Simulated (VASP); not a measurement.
# CdSe and CdTe side by side

CdSe and CdTe in one structure type (F4̄3m), both calculated in VASP with the r²SCAN functional and spin–orbit coupling. They differ in one element alone, Se and Te, which stand in one column of the periodic table. Each panel has its zero at its own valence-band top.

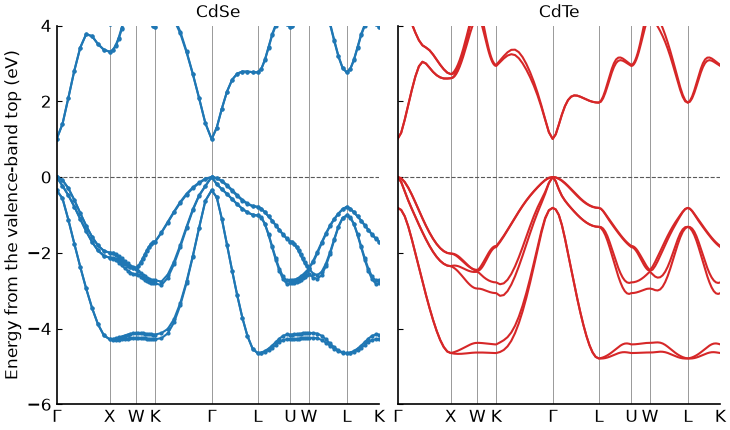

| compound | a (Å) | gap on the path (eV) | kind | valence top | conduction bottom |
| --- | --- | --- | --- | --- | --- |
| CdSe | 6.05 | 1.00 | direct | Γ | Γ |
| CdTe | 6.48 | 1.01 | direct | Γ | Γ |

From CdSe to CdTe the gap rises, from 1.00 to 1.01 eV. Both gaps are direct on this path. Spin–orbit coupling is included.

Wall times of the underlying runs (VASP, SCF and bands, r2SCAN, spin-orbit, 2 atoms, k-mesh 6×6×6), on shared hosts:

| formula | cutoff | hardware | wall time |
| --- | --- | --- | --- |
| CdSe | 350 eV | 4 MPI ranks of Intel Xeon Platinum 8259CL at 2.50GHz (Skylake/Cascade Lake) | 2.9 min |
| CdTe | 400 eV | 2 MPI ranks of Intel Xeon 6975P-C (Granite Rapids) | 12 min |
